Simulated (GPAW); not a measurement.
# Bilayer T-MgBr2: surface electronic structure

Aim: the bands that angle-resolved photoemission would see on bilayer T-MgBr2, and the vacuum level.

Program: GPAW 26.7.0. Level of theory: DFT, PBEsol, PAW datasets of GPAW, plane waves, scalar-relativistic. Results are calculated unless marked as measured.

The database entry behind the starting cell has ideal inner coordinates that were not refined, so it need not match the best structure at ambient conditions.

## Step 1: The starting structure

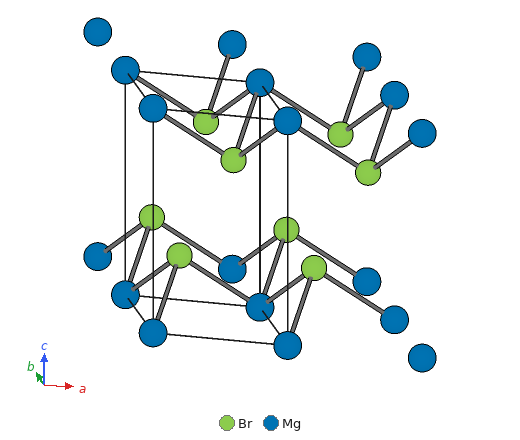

Start, viewed slightly off an axis; bromine green, magnesium blue. 2×2×1 cells are drawn. Bonds to atoms that aren't drawn are left out. Some periodic images of atoms are drawn too.

As a file:

```xyz
3
Lattice="3.8100 0.0000 0.0000 -1.9050 3.2996 0.0000 0.0000 0.0000 6.2600" Properties=species:S:1:pos:R:3 pbc="T T T"
Br    1.9050    1.0999    4.6950
Br    0.0000    2.1997    1.5650
Mg    0.0000    0.0000    0.0000
```

## Step 2: The crystal that the slab is cut from

The crystal itself, as given and without relaxation, is the reference for what the surface changes.

The input, run.py:

```python
import json
import numpy as np
from ase import Atoms
from ase.parallel import paropen
from gpaw import GPAW, PW, FermiDirac, Mixer, MixerDif, setup_paths

setup_paths.insert(0, '.')
atoms = Atoms(['Br', 'Br', 'Mg'],
              cell=[[3.81, 0.0, 0.0], [-1.905, 3.299557, 0.0], [0.0, 0.0, 6.26]],
              scaled_positions=[[0.666667, 0.333333, 0.75], [0.333333, 0.666667, 0.25], [0.0, 0.0, 0.0]],
              pbc=(True, True, True))
params = dict(mode=PW(420),
              xc='PBEsol',
              kpts={'size': (6, 6, 4), 'gamma': True},
              occupations=FermiDirac(0.02),
              nbands=-4,
              maxiter=200,
              txt='gs.txt')
atoms.calc = calc = GPAW(**params)
atoms.get_potential_energy()
ef = calc.get_fermi_level()
nk, ns = len(calc.get_ibz_k_points()), calc.get_number_of_spins()
out = dict(free=atoms.get_potential_energy(force_consistent=True), ef=ef, nel=calc.get_number_of_electrons(), cell=atoms.cell[:], frac=atoms.get_scaled_positions(wrap=False),
           eig=[[calc.get_eigenvalues(k, s) for k in range(nk)] for s in range(ns)], forces=atoms.get_forces(apply_constraint=False))
with paropen('out.json', 'w') as f:
    json.dump(out, f, default=lambda a: a.tolist())
```

Started as:

```
gpaw-setup -f PBEsol Br > setup.log
gpaw-setup -f PBEsol Mg > setup.log
OMP_NUM_THREADS=1 mpirun -n 4 gpaw python run.py > run.log
```

Numbers of over 12 decimals in the logs are rounded to 6 here.

The program printed:

```text
__  _  _
 | _ |_)|_||  |
 |__||  | ||/\| - 26.7.0

units:  Angstrom and eV
cores:  4
OpenMP: True

Versions:

Paths:

Git-hashes:

OMP_NUM_THREADS: 1

Environment variables:
  GPAW_CPUPY:          False
  GPAW_DEBUG:          False
  GPAW_MPI_BACKEND:    cgpaw
  GPAW_MPI_OPTIONS:    None
  GPAW_NO_C_EXTENSION: False
  GPAW_NO_GPU_MPI:     False
  GPAW_TRACE:          False
  GPAW_USE_GPUS:       False

Input parameters:
  mode=PW(ecut=420.0),
  kpts=MonkhorstPack(size=(6, 6, 4), gamma=True),
  maxiter=200,
  nbands=-4,
  occupations=Occupations(name='fermi-dirac', width=0.02, fixmagmom=False),
  xc=XC(name='PBEsol')

Diagonalizing LCAO Hamiltonian
Converting LCAO to pw mode

             Br

         Br

       Mg

Atoms  # Å, Bohr magnetons
|   | symbol |         x |        y |        z |    initial magnetic moments |
|---|--------|-----------|----------|----------|-----------------------------|
| 0 |     Br |  1.905002 | 1.099851 | 4.695000 | ( 0.0000,  0.0000,  0.0000) |
| 1 |     Br | -0.000002 | 2.199706 | 1.565000 | ( 0.0000,  0.0000,  0.0000) |
| 2 |     Mg |  0.000000 | 0.000000 | 0.000000 | ( 0.0000,  0.0000,  0.0000) |

Unit cell  # Å
| periodic |         x |        y |        z |  lengths |     angles |
|----------|-----------|----------|----------|----------|------------|
|      yes |  3.810000 | 0.000000 | 0.000000 | 3.810000 |  90.000000 |
|      yes | -1.905000 | 3.299557 | 0.000000 | 3.810000 |  90.000000 |
|      yes |  0.000000 | 0.000000 | 6.260000 | 6.260000 | 119.999998 |

Number of symmetries: 2
Symmetry operations  # r_c * U_cc + t_c -> r_c
|   | kind |            matrix            |
|---|------|------------------------------|
| 0 |  E   |  1, 0, 0,  0, 1, 0,  0, 0, 1 |
| 1 |  i   | -1, 0, 0,  0,-1, 0,  0, 0,-1 |

BZ-sampling:
  Number of BZ points: 144
  Number of IBZ points: 76

  Monkhorst-Pack size: [6, 6, 4]
  Monkhorst-Pack shift: [0.083333, 0.083333, 0.125]

K-points  # in reciprocal-cell coordinates
|     |                                coordinates |     weight |
|-----|--------------------------------------------|------------|
|   0 | (  0.00000000,   0.00000000,   0.00000000) | 0.00694444 |
|   1 | (  0.00000000,   0.00000000,   0.25000000) | 0.01388889 |
|   2 | (  0.00000000,   0.00000000,   0.50000000) | 0.00694444 |
|   3 | (  0.00000000,   0.16666667,  -0.25000000) | 0.01388889 |
|   4 | (  0.00000000,   0.16666667,   0.00000000) | 0.01388889 |
|   5 | (  0.00000000,   0.16666667,   0.25000000) | 0.01388889 |
|   6 | (  0.00000000,   0.16666667,   0.50000000) | 0.01388889 |
|   7 | (  0.00000000,   0.33333333,  -0.25000000) | 0.01388889 |
|   8 | (  0.00000000,   0.33333333,   0.00000000) | 0.01388889 |
|   9 | (  0.00000000,   0.33333333,   0.25000000) | 0.01388889 |
| ... |                                            |            |
|  75 | (  0.50000000,   0.50000000,   0.50000000) | 0.00694444 |

Plane wave coefficients: 1574
Cutoff: 420.0 eV

Spin-components: 1 (collinear spins)
Bands:           16
Projectors:      15
Spin-degeneracy: 2
Datatype:        complex128

  Storage: CPU
  Wave functions: 29_592_576 bytes (7_398_144 per core)
  Projectors: 40_689_792 bytes (10_172_448 per core)

Parallelization:
  kpt:    4
  domain: 1
  band:   1

Density:
  Valence electrons: 24.0
  Components: 1
  Grid points: [20 20 30]
  Charge: 0.0  # |e|

Potential:
  Grid points: [20 20 30]

species:
  Br:
    name:    Bromine
    Z:       35.0
    valence: 7
    core:    28
    charge:  0.0  # [|e|]
    compensation charges:
      type: gauss
      rc: 0.35  # [Å]
      lmax: 2
    cutoffs:
      filter: 1.98  # [Å]
      core: 2.38  # [Å]
    projectors
    | kind |    occ | energy [eV] | rcut [Å] |
    |------|--------|-------------|----------|
    |   4s |  2.000 |     -20.120 |    1.111 |
    |   4p |  5.000 |      -7.856 |    1.111 |
    |    s |        |       7.091 |    1.111 |
    |    p |        |      19.355 |    1.111 |
    |    d |        |       0.000 |    1.111 |

    Using partial waves for Br as LCAO basis

  Mg:
    name:    Magnesium
    Z:       12.0
    valence: 10
    core:    2
    charge:  0.0  # [|e|]
    compensation charges:
      type: gauss
      rc: 0.33  # [Å]
      lmax: 2
    cutoffs:
      filter: 1.86  # [Å]
      core: 0.54  # [Å]
    projectors
    | kind |    occ | energy [eV] | rcut [Å] |
    |------|--------|-------------|----------|
    |   2s |  2.000 |     -79.588 |    1.090 |
    |   3s |  2.000 |      -4.679 |    1.090 |
    |   2p |  6.000 |     -46.550 |    1.085 |
    |   3p |  0.000 |      -1.306 |    1.085 |
    |    d |        |       0.000 |    1.037 |

    Using partial waves for Mg as LCAO basis

Reference energy: -147148.398459  # eV

eigensolver:
  PPCG
  Converge bands: occupied
  niter=2

density mixing:
  MSR1-Mixer
  Pratt-step length: 0.05
  Maximum mixing coefficient: 0.75
  Old densities: 10
  SVD Regularization: 0.005
  Good broyden scale: 1.0
  Trust region scale: 1.0
  Backstep threshold: 4.0
  History deletion threshold: 6.0
  Fourier metric: weight=20.0, sigma=0.015

occupation numbers:
  Fermi-Dirac:
    width: 0.0200  # eV

poisson solver:
  ecut: 3360.0  # eV

xc functional:
  name: PBEsol with 2 nearest neighbor stencil

Initialization done in: 2.089 s

convergence criteria:
- Maximum [total energy] change in last 3 cyles: 0.0005 eV / valence electron
- Maximum integral of absolute [dens]ity change: 0.0001 electrons / valence electron
- Maximum integral of absolute [eigenst]ate change: 4e-08 eV^2 / valence electron
maximum number of iterations: 200

SCF iterations
|iter     |     time |      energy | eigst |  dens |
|---------|----------|-------------|-------|-------|
|iter:   1|       0s |  -10.103567 | -0.37 |       |
|iter:   2|       0s |  -10.072753 | -2.40 | -1.35 |
|iter:   3|       1s |   -9.947523 | -1.80 | -1.38 |
|iter:   4|       1s |   -9.943439 | -2.34 | -1.93 |
|iter:   5|       2s |   -9.941585c| -3.36 | -2.28 |
|iter:   6|       2s |   -9.941746c| -4.31 | -2.63 |
|iter:   7|       3s |   -9.941750c| -5.96 | -3.53 |
|iter:   8|       3s |   -9.941750c| -7.09 | -4.10c|
|iter:   9|       4s |   -9.941750c| -7.55c| -4.68c|

Converged in 9 steps
SCF loop duration: 4.317 s (0.480 s/step)
Energy contributions relative to reference atoms: (reference = -147148.398459)

Energy contributions:
  Kinetic:          10.445102
  Coulomb:          -9.752153
  Zero:             -0.111272
  External:          0.000000
  Xc:              -10.523426
  Entropy:          -0.000000
  Spinorbit:         0.000000
  ----------------------------
  Free energy:      -9.941750
  Extrapolated:     -9.941750

dipole moment: (-2.733770, -4.735028, -8.983411)  # |e|*Ang

Fermi level: 3.284
Eigenvalues  # (at kpt = [0.000, 0.000, 0.000])
| band index |      eig [eV] | occ [0-2] |
|------------|---------------|-----------|
|          0 |       -72.898 |     2.000 |
|        ... |               |           |
|          4 |       -12.571 |     2.000 |
|          5 |       -11.924 |     2.000 |
|          6 |        -2.295 |     2.000 |
|          7 |         0.819 |     2.000 |
|          8 |         0.819 |     2.000 |
|          9 |         1.209 |     2.000 |
|         10 |         1.209 |     2.000 |
|         11 |         1.261 |     2.000 |
|         12 |         5.391 |     0.000 |
|         13 |         7.132 |     0.000 |
|         14 |        10.222 |     0.000 |
|         15 |        10.222 |     0.000 |

Gap: 4.129 eV
Transition (v -> c):
  (s=0, k=0, n=11, [0.00, 0.00, 0.00]) -> (s=0, k=0, n=12, [0.00, 0.00, 0.00])
No difference between direct/indirect transitions

Forces  # eV/Ang
|        x |        y |        z |
|----------|----------|----------|
| -0.00000 |  0.00000 |  0.39756 |  # Br   0
|  0.00000 | -0.00000 | -0.39756 |  # Br   1
|  0.00000 |  0.00000 |  0.00000 |  # Mg   2

Force computation time: 0.051  # s
```

Wall time 8.9 s (4 MPI ranks of AMD EPYC 7R43, shared host); 34 s of CPU time.

This step gave:

| Item | Value |
| --- | --- |
| free energy | -9.942 eV |
| Fermi energy | 3.284 eV |
| gap on the k-mesh | 4.129 eV |

At this level the gap is 4.13 eV on the k-mesh of the self-consistent run, which can miss the band edges.

(Part 1 of 3 ends here.)

[Logs are printed without paths, hosts, clocks, repeated set-up lines and the standing remarks that a program may print on its own settings, such as how far it seeks lower states.]

[Hosts, paths, dates, database ids (printed as entryN), source tags and the programs' standing remarks are cut or masked in the printed files.]

[Maps of the electrostatic potential energy from the unnamed code leave out the sawtooth potential of an applied field or a dipole correction, so their vacuum need not be flat; work functions include it.]
